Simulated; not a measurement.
**CH₂LiN (SMILES [Li][N]=C): functionals against CCSD(T) at one geometry**

The atoms stand at a structure displaced at random from a GFN2-xTB minimum. How far do the functionals agree with CCSD(T) there?

Method: single points in def2-TZVPP; program: unnamed code, Gaussian basis.

Correlated methods freeze the cores. The outer core shell of Li, Na, Mg and K is correlated.

## Step 1: The starting structure

SMILES `[Li][N]=C`, 5 atoms, charge 0, spin multiplicity 1.

Atoms are counted from 1 here; the program's logs count them from 0.

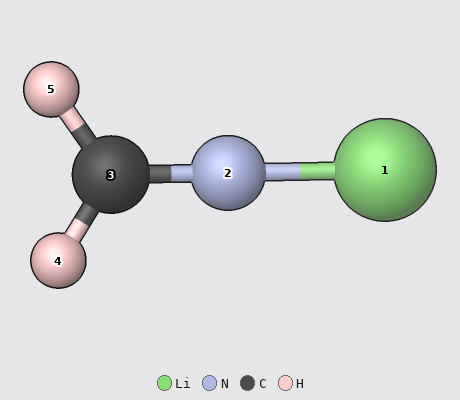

Start geometry, drawn with lithium green, nitrogen light blue, carbon dark grey, hydrogen pink; atoms are numbered from 1 in the order of the file.

Coordinates:

```xyz
5

Li   -2.20520    0.38410   -0.63980
N    -0.61980    0.10890   -0.17020
C     0.57510   -0.09250    0.15320
H     0.95840   -1.07470    0.33560
H     1.30480    0.70930    0.36490
```

## Step 2: CCSD(T)/def2-TZVPP

run/in.yaml

```yaml
crystal:
  periodic: [false, false, false]
  atoms:
    - {symbol: Li, position_ang: [-2.205200, 0.384100, -0.639800]}
    - {symbol: N, position_ang: [-0.619800, 0.108900, -0.170200]}
    - {symbol: C, position_ang: [0.575100, -0.092500, 0.153200]}
    - {symbol: H, position_ang: [0.958400, -1.074700, 0.335600]}
    - {symbol: H, position_ang: [1.304800, 0.709300, 0.364900]}
basis:
  gaussian: {orbitals: def2-TZVPP}
correlation: {method: ccsd_t}
output: {forces: true}
```

The command line of these runs was not kept.

Log, cut to the lines that bear on the results:

```text
Functional definition: HF
  name "HF"
  cite "Fock, Z. Phys. 61, 126 (1930) doi:10.1007/BF01340294"
  parent pbe
[...]
685 factors; integrals over basis functions are off by at most 9.4e-4 eV
[...]
mean field -2746.66382320 eV, -100.9380337469 hartree, gradient 2.3e-6 eV, S^2 0.000000; 0 other end points of the search recorded, 0 dependent functions left out
2 core orbitals not correlated: weight in the atoms' cores, before any rotation towards them, 1.000 or more for the frozen orbitals, at most 0.000 for the correlated occupied ones
reference -2746.66382320 eV, -100.9380337469 hartree; 7, 7 occupied and 100, 100 virtual orbitals, 685 factors
second order -11.09049148 eV of doubles, -0.00000000 eV of singles
cycle   1  -11.15947694 eV  change   -6.9e-2 eV  update   7.9e-2
[...]
cycle  12  -11.53397614 eV  change   -3.7e-6 eV  update   2.5e-6
perturbative correction -0.48929006 eV, -0.0179810781 hartree
[...]
Total energy: -2758.68708939 eV, -101.3798806300 hartree
Atom 0 at    -2.205200     0.384100    -0.639800 Å, force    -0.524887     0.089905    -0.152672 eV/Å
Atom 1 at    -0.619800     0.108900    -0.170200 Å, force     0.072713     0.143603    -0.121613 eV/Å
Atom 2 at     0.575100    -0.092500     0.153200 Å, force    -0.198778     0.731409     0.307065 eV/Å
Atom 3 at     0.958400    -1.074700     0.335600 Å, force     0.579184    -1.093551     0.093292 eV/Å
Atom 4 at     1.304800     0.709300     0.364900 Å, force     0.071768     0.128633    -0.126071 eV/Å
Dipole moment:    -0.988571     0.161161    -0.286476 e Å
```

Wall time 9 s (4 threads, shared host); peak memory 0.72 GiB.

## Step 3: PBE0-D4/def2-TZVPP

run/in.yaml: that of step 2 with these lines changed.

```diff
@@ -10,3 +10,3 @@
   gaussian: {orbitals: def2-TZVPP}
-correlation: {method: ccsd_t}
-output: {forces: true}
+hamiltonian: {xc: pbe0, dispersion: d4}
+output: {forces: true, orbitals: {seedname: orbitals}}
```

The log in run was not kept; the run's report gives a total energy of -2760.764420 eV.

It took 0.6 s on 4 threads, shared host; peak memory 0.14 GiB.

## Step 4: wB97M-V/def2-TZVPP

run/in.yaml: that of step 3 with these lines changed.

```diff
@@ -10,3 +10,3 @@
   gaussian: {orbitals: def2-TZVPP}
-hamiltonian: {xc: pbe0, dispersion: d4}
-output: {forces: true, orbitals: {seedname: orbitals}}
+hamiltonian: {xc: {name: wB97M-V}}
+output: {forces: true}
```

Log, cut to the lines that bear on the results:

```text
Functional definition: wB97M-V
  name "wB97M-V"
  cite "Mardirossian & Head-Gordon, J. Chem. Phys. 144, 214110 (2016) doi:10.1063/1.4952647"
  cite "Becke, J. Chem. Phys. 107, 8554 (1997) doi:10.1063/1.475007"
  cite "Vydrov & Van Voorhis, J. Chem. Phys. 133, 244103 (2010) doi:10.1063/1.3521275"
  # Of w^i u^j: cxij and so on, Table III.
[...]
  gx(w, u) = 1 - cx + cx01*u + cx10*w
  gss(w, u) = css00 + css04*u^4 + css10*w + css20*w^2 + css43*w^4*u^3
  gos(w, u) = cos00 + cos10*w + (cos20 + cos21*u)*w^2 + (cos60 + cos61*u)*w^6
[...]
      + integral(e_c_pw_mod_opposite_spin*gos(b97_w_opposite, b97_u_opposite)) + vv10(b, c)
598 factors; their error is unknown
174 factors; integrals over basis functions are off by at most 7.2e-5 eV
[...]
mean field -2763.17378768 eV, -101.5447637508 hartree, gradient 1.3e-5 eV, S^2 0.000000; 0 other end points of the search recorded, 0 dependent functions left out
[...]
reference -2763.17383582 eV, -101.5447655199 hartree; 9, 9 occupied and 100, 100 virtual orbitals, 598 factors
Total energy: -2763.17383582 eV, -101.5447655199 hartree
Atom 0 at    -2.205200     0.384100    -0.639800 Å, force    -0.440071     0.075061    -0.126974 eV/Å
Atom 1 at    -0.619800     0.108900    -0.170200 Å, force     0.941768    -0.004089     0.108627 eV/Å
Atom 2 at     0.575100    -0.092500     0.153200 Å, force    -1.070198     0.880865     0.083600 eV/Å
Atom 3 at     0.958400    -1.074700     0.335600 Å, force     0.540072    -1.069946     0.077017 eV/Å
Atom 4 at     1.304800     0.709300     0.364900 Å, force     0.028428     0.118109    -0.142270 eV/Å
Dipole moment:    -0.960852     0.156980    -0.278389 e Å
```

Run time: 2.3 s. Hardware: 4 threads, shared host; peak memory 0.2 GiB.

## Step 5: r2SCAN-D4/def2-TZVPP

run/in.yaml: that of step 4 with these lines changed.

```diff
@@ -10,3 +10,3 @@
   gaussian: {orbitals: def2-TZVPP}
-hamiltonian: {xc: {name: wB97M-V}}
+hamiltonian: {xc: r2scan, dispersion: d4}
 output: {forces: true}
```

Log, cut to the lines that bear on the results:

```text
Functional definition: r2SCAN
  name "r2SCAN"
  cite "Furness, Kaplan, Ning, Perdew & Sun, J. Phys. Chem. Lett. 11, 8208 (2020) doi:10.1021/acs.jpclett.0c02405"
  cite "Furness, Kaplan, Ning, Perdew & Sun, J. Phys. Chem. Lett. 11, 9248 (2020) doi:10.1021/acs.jpclett.0c03077"
  parent r2scan
[...]
598 factors; their error is unknown
[...]
mean field -2762.69070920 eV, -101.5270109441 hartree, gradient 3.3e-5 eV, S^2 0.000000; 0 other end points of the search recorded, 0 dependent functions left out
[...]
reference -2762.69072200 eV, -101.5270114143 hartree; 9, 9 occupied and 100, 100 virtual orbitals, 598 factors
Total energy: -2762.70303626 eV, -101.5274639551 hartree
Atom 0 at    -2.205200     0.384100    -0.639800 Å, force    -0.495366     0.084405    -0.143297 eV/Å
Atom 1 at    -0.619800     0.108900    -0.170200 Å, force     0.831374     0.012668     0.079746 eV/Å
Atom 2 at     0.575100    -0.092500     0.153200 Å, force    -1.138782     0.879704     0.047290 eV/Å
Atom 3 at     0.958400    -1.074700     0.335600 Å, force     0.628014    -1.204375     0.113974 eV/Å
Atom 4 at     1.304800     0.709300     0.364900 Å, force     0.174760     0.227598    -0.097712 eV/Å
Dipole moment:    -0.962228     0.155202    -0.278566 e Å
```

Wall time 1.2 s (4 threads, shared host); peak memory 0.15 GiB.

## Step 6: PBE-D4/def2-TZVPP

run/in.yaml: that of step 5 with these lines changed.

```diff
@@ -10,3 +10,3 @@
   gaussian: {orbitals: def2-TZVPP}
-hamiltonian: {xc: r2scan, dispersion: d4}
+hamiltonian: {xc: pbe, dispersion: d4}
 output: {forces: true}
```

The log in run was not kept; the run's report gives a total energy of -2760.628013 eV.

Run time: 0.6 s. Hardware: 4 threads, shared host; peak memory 0.14 GiB.

## Step 7: B97M-V/def2-TZVPP

run/in.yaml: that of step 6 with these lines changed.

```diff
@@ -10,3 +10,3 @@
   gaussian: {orbitals: def2-TZVPP}
-hamiltonian: {xc: pbe, dispersion: d4}
+hamiltonian: {xc: {name: B97M-V}}
 output: {forces: true}
```

The log in run was not kept; the run's report gives a total energy of -2764.833879 eV.

It took 2.1 s on 4 threads, shared host; peak memory 0.18 GiB.

## Step 8: revPBE-D4/def2-TZVPP

run/in.yaml: that of step 7 with these lines changed.

```diff
@@ -10,3 +10,3 @@
   gaussian: {orbitals: def2-TZVPP}
-hamiltonian: {xc: {name: B97M-V}}
+hamiltonian: {xc: {name: revPBE}, dispersion: d4}
 output: {forces: true}
```

The log in run was not kept; the run's report gives a total energy of -2763.881651 eV.

Run time: 0.6 s. Hardware: 4 threads, shared host; peak memory 0.13 GiB.

## Step 9: The levels compared

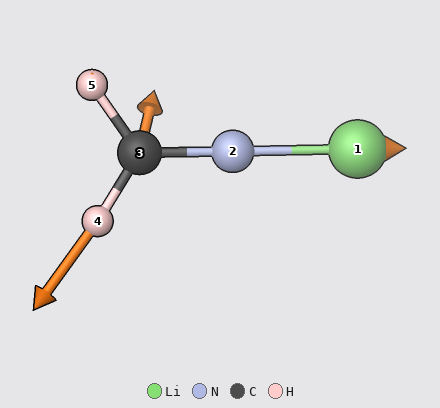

Forces at CCSD(T); the longest arrow is 1.24 eV/Å.

| method | RMS force component (eV/Å) | RMS error against CCSD(T) (eV/Å) | angle to CCSD(T) forces (°) | dipole (D) |
| --- | --- | --- | --- | --- |
| CCSD(T) | 0.416 | reference | reference | 5.00 |
| PBE0-D4 | 0.596 | 0.380 | 39.3 | 4.84 |
| wB97M-V | 0.549 | 0.334 | 37.4 | 4.86 |
| r2SCAN-D4 | 0.577 | 0.331 | 34.3 | 4.87 |
| PBE-D4 | 0.541 | 0.212 | 20.8 | 4.65 |
| B97M-V | 0.607 | 0.429 | 44.9 | 4.90 |
| revPBE-D4 | 0.539 | 0.183 | 16.4 | 4.68 |

Energy less the free neutral atoms in their ground states at the same level (atoms from separate runs):

Differences are taken before rounding.

| method | rung | energy less atoms (eV) | from CCSD(T) (eV) |
| --- | --- | --- | --- |
| PBE-D4 | GGA | -18.012 | -1.271 |
| revPBE-D4 | GGA | -17.486 | -0.744 |
| r2SCAN-D4 | meta-GGA | -17.256 | -0.514 |
| B97M-V | meta-GGA | -17.437 | -0.696 |
| PBE0-D4 | hybrid | -17.358 | -0.617 |
| wB97M-V | range-separated hybrid | -17.564 | -0.823 |
| Hartree-Fock | wavefunction | -11.171 | +5.571 |
| MP2 | wavefunction | -17.039 | -0.298 |
| CCSD | wavefunction | -16.369 | +0.372 |
| CCSD(T) | wavefunction | -16.741 | 0 |

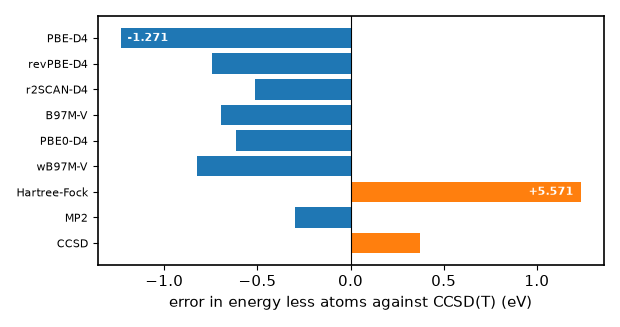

How far each level lands from CCSD(T). Bars with a number in them are cut short.

What each level took, beside its miss in the forces (shared host):

| method | time | RMS force error (eV/Å) |
| --- | --- | --- |
| CCSD(T) | 9 s | 0 |
| PBE0-D4 | 0.6 s | 0.380 |
| wB97M-V | 2.3 s | 0.334 |
| r2SCAN-D4 | 1.2 s | 0.331 |
| PBE-D4 | 0.6 s | 0.212 |
| B97M-V | 2.1 s | 0.429 |
| revPBE-D4 | 0.6 s | 0.183 |

## Step 10: Summary of results

| quantity | value |
| --- | --- |
| energy less free atoms, CCSD(T)/def2-TZVPP | -16.741 eV |
| RMS force component | 0.416 to 0.607 eV/Å over the methods |
| RMS force error | PBE0-D4 0.380, wB97M-V 0.334, r2SCAN-D4 0.331, PBE-D4 0.212, B97M-V 0.429, revPBE-D4 0.183 eV/Å |
| HOMO and LUMO, PBE0-D4 | -4.27 and -0.95 eV |
| T1 diagnostic | 0.014 |

What this shows: Against CCSD(T) the functionals' energies less atoms differ by -1.271 to -0.514 eV, PBE-D4 by -1.271 eV. The reference is not at the basis limit: in triple zeta CCSD(T) underbinds, which counts against methods that bind more; the gaps are no ranking. On forces the order runs from revPBE-D4 to B97M-V. Frozen-core CCSD(T) forces in triple zeta carry basis errors of their own, and this is one geometry, so small gaps rank nothing.
